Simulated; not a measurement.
# MnS2: the spin model worked by hand

Task: from a short table of exchange couplings for MnS2, derive the molecular field and what follows from it.

Calculated with an electronic-structure code; PBEsol with U = 4 eV on Mn d; plane-wave spin-polarised DFT, collinear, default PAW files, exchange couplings from one run's states.

In doubt: couplings from runs with rigid moments are approximate, which bears on exchange couplings and what follows from them.

## 1. The structure

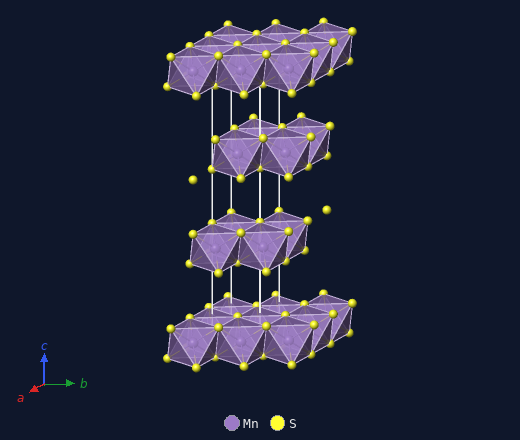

The starting structure, seen slightly off an axis (manganese light purple, sulfur yellow). 2×2×1 cells are drawn. This picture shows the conventional cell, with its axes. Bonds to atoms that aren't drawn are left out. Some periodic images of atoms are drawn too.

Structure file:

```cif
data_structure
_symmetry_space_group_name_H-M 'P 1'
_symmetry_Int_Tables_number 1
_cell_length_a 6.8109
_cell_length_b 6.8109
_cell_length_c 6.8109
_cell_angle_alpha 28.579
_cell_angle_beta 28.579
_cell_angle_gamma 28.579
_cell_volume 63.91
loop_
_atom_site_label
_atom_site_type_symbol
_atom_site_fract_x
_atom_site_fract_y
_atom_site_fract_z
_atom_site_occupancy
Mn1 Mn 0.00000 0.00000 0.00000 1
S2 S 0.59993 0.59993 0.59993 1
S3 S 0.40007 0.40007 0.40007 1
```

## 2. What the run gave

File input.yaml:

```yaml
crystal:
  lattice:
    - [1.6810790954, 0.9705714683, 6.5283768419]
    - [-1.6810790954, 0.9705714683, 6.5283768419]
    - [0.0, -1.9411429365, 6.5283768419]
  atoms:
    - { symbol: Mn, position: [0.0, 0.0, 0.0], spin: 3.4 }
    - { symbol: S, position: [0.5999291, 0.5999291, 0.5999291] }
    - { symbol: S, position: [0.4000709, 0.4000709, 0.4000709] }
magnetization:
  spin_polarized: true
kpoints:
  mp_grid: { grid: [10, 10, 10] }
  band_path:
    path:
      - [0.0, 0.0, 0.0]
      - [0.5, 0.5, 0.5]
      - [0.8185982244, 0.1814017756, 0.5]
      - [0.5, -0.1814017756, 0.1814017756]
      - [0.5, 0.0, 0.0]
      - [0.0, 0.0, 0.0]
      - [0.3407008878, -0.3407008878, 0.0]
    npoints: 11
hamiltonian:
  xc: pbesol
  hubbard:
    sites: [{ species: Mn, l: d, u_eff: 4.0, starting_ns: occupation_matrices }]
scf:
  occupations: { method: fermi_dirac, width: 0.1 }
  lower_state_search: "off"
output:
  write_bands: true
  eigenstates:
    nscf_kmesh: { grid: [10, 10, 10] }
    top_band: c28
    exchange_couplings: { magnetic: [{ species: Mn }] }
checkpoint:
  read: ground.run
```

Run with:

```
$ dft run input.yaml --threads 2 --pin off --max-ram 5120MiB --backend cpu --events-out ev --progress --plain --runs-dir out
```

Numbers of over 12 decimals in the logs are rounded to 6 here.

What it wrote:

```text
[...]
k-point 0 ↑: bands = [... 10 lower, 1.2523, 2.9761, 5.4164, 6.0574, 6.0574, 7.7328, 7.7328, 11.7866, ... 2 higher]
  k-point 1 ↑: bands = [... 10 lower, 1.2291, 2.9442, 5.4507, 5.6192, 5.9236, 7.1638, 7.6323, 12.1474, ... 2 higher]
  k-point 2 ↑: bands = [... 10 lower, 1.1375, 2.8201, 4.4465, 5.5120, 5.5485, 6.4438, 7.4726, 12.4506, ... 2 higher]
  k-point 115 ↓: bands = [... 10 lower, 5.8227, 5.8227, 7.7042, 7.7042, 8.6091, 9.5943, 9.5943, 11.8780, ... 2 higher]
Occupation matrices written to <dir>
[key lines of the parts left out:]
SCF converged after 12 iterations
Magnetization: 3.0052 μB (15.0026 up, 11.9974 down)
Free energy (F): -5637.828919 eV
Fermi energy:    6.017053 eV
```

Elapsed: 8 min, on 2 threads of Arm Neoverse V2, shared host; peak memory 1.6 GiB; 16 min of CPU time.

This run about the ferromagnetic state, at constrained moments, gave the couplings below. The convention is E = −Σ J_ij e_i·e_j over ordered pairs of unit vectors, so every pair counts twice and J > 0 favours parallel moments. The Mn atoms that carry the moments see the same couplings, so one of them stands for all; s is +1 for neighbours whose moment is parallel in this state and −1 for opposed ones.

```
distance (Å)  neighbours z   s  J (meV)
        3.36             6  +1     10.1
        5.82             6  +1    0.826
        6.72             6  +1    -1.07
        6.81             6  +1  -0.0249
        7.60             6  +1   0.0755
```

Shells beyond 7.60 Å are left out: from this cut on the running sum stays, over the next shells, within 2.5 % of the sum out to 11.6 Å, so closeness to the program's value is partly built in; the exercise shows the formula.

## 3. The molecular field

In mean field each spin sees h = 2 J₀ m along its own direction, with J₀ = Σ z s J (the 2 comes from counting each pair twice). For classical unit spins m = coth x − 1/x with x = h/k_BT, which is x/3 for small x, so order sets in at k_BT = 2 J₀/3.

| distance (Å) | z × s × J | term (meV) | running J₀ (meV) | 2 J₀/3k_B (K) |
| --- | --- | --- | --- | --- |
| 3.36 | 6 × (+1) × (10.1) | 60.6 | 60.6 | 469 |
| 5.82 | 6 × (+1) × (0.826) | 4.96 | 65.6 | 507 |
| 6.72 | 6 × (+1) × (-1.07) | -6.42 | 59.1 | 458 |
| 6.81 | 6 × (+1) × (-0.0249) | -0.149 | 59.0 | 456 |
| 7.60 | 6 × (+1) × (0.0755) | 0.453 | 59.4 | 460 |

With k_B = 0.08617 meV/K: T = 2 × 59.44 / (3 × 0.08617) = 460 K. The program, summing all shells, gives 474 K.

## 4. A magnon energy

A small precession e_i ∝ exp(iq·R_i) about the ferromagnet obeys ħω(q) = (2g/μ)[J(0) − J(q)], without damping, with g = 2, μ = 3.010 the moment in Bohr magnetons that a rotation carries, and J(q) = Σ J cos(q·R). At the point L, q = (0.500, 0.000, 0.000) in fractions of the reciprocal vectors:

| distance (Å) | z | Σ cos(q·R) | (z − Σ cos) × J (meV) |
| --- | --- | --- | --- |
| 3.36 | 6 | -2.00 | 80.8 |
| 5.82 | 6 | -2.00 | 6.61 |
| 6.72 | 6 | 6.00 | 0 |
| 6.81 | 6 | 2.00 | -0.0996 |
| 7.60 | 6 | -6.00 | 0.906 |

The sum is 88.2 meV, so ħω = 4 × 88.21 / 3.010 = 117 meV. The program's branch has 120 meV there.

## 5. A check against total energies

The energy of a collinear order is −Σ z s J a spin, with the signs s of that order. Summed by program over every pair out to 11.6 Å, against the free energies of self-consistent runs at a smearing of 0.1 eV (meV a magnetic atom, above «ferro +»; q in fractions of the reciprocal vectors of the smallest cell):

| typed order | from the couplings | self-consistent | largest moment (μB) |
| --- | --- | --- | --- |
| antiferro q=(0,0,1/2) +− | 89.7 | 89.0 | 3.29 |

## 6. Results

| Property | Result |
| --- | --- |
| J₀ from the table | 59.4 meV |
| mean-field temperature by hand | 460 K |
| mean-field temperature of the program | 474 K |
| magnon at L, by hand and by the program | 117 and 120 meV |

The table gives J₀ = 59.4 meV and a mean-field temperature of 460 K, 3.0 % from the program's value. Summed by distance, the neighbours at 3.36 Å support the order most, with 60.6 meV. The negative terms, 2 of 5, work against the order and lower J₀ by 6.57 meV together. The couplings miss the energies of the other orders by up to 1 %; leaving out the last 1 Å of pairs moves the sums by up to 0.0218 meV. Mean field leaves out fluctuations and overshoots; the program gave no Tyablikov temperature for this state.

What this leaves open: In sibling runs with other settings (the kind of rotation, Hund's J and double counting; 2 of 3 at rigid moments) this order has 328 K in mean field; it is not, or not firmly, in 2 (rigid moments and around mean field). This exercise is set only for crystals whose listed pairs give the program's mean-field value within 4 %, so that agreement is no test of the method. Temperatures are for classical spins of fixed length. The cell is a computed entry of a database, at its computed volume; whether it is the phase that this substance takes at low temperature was not checked, so the results belong to this structure alone. Left out of this account: 3 Monte Carlo runs that failed a check (kept pairs that miss the full mean field or do not join the spins in all directions, a cold end out of equilibrium, or a doubtful anisotropy). The program's own search for lower states was off in the run that this rests on.

[Logs and program files are shortened in this print: banners, set-up blocks, solver, clock and traceback lines can be left out without a mark of their own.]

[Logs are printed without paths, hosts, clocks, repeated set-up lines and the standing remarks that a program may print on its own settings, such as how far it seeks lower states.]

[Hosts, paths, dates, database ids (printed as entryN), source tags and the programs' standing remarks are cut or masked in the printed files.]

[Where a cell is said to come from a database of computed structures, the database is the Materials Project.]
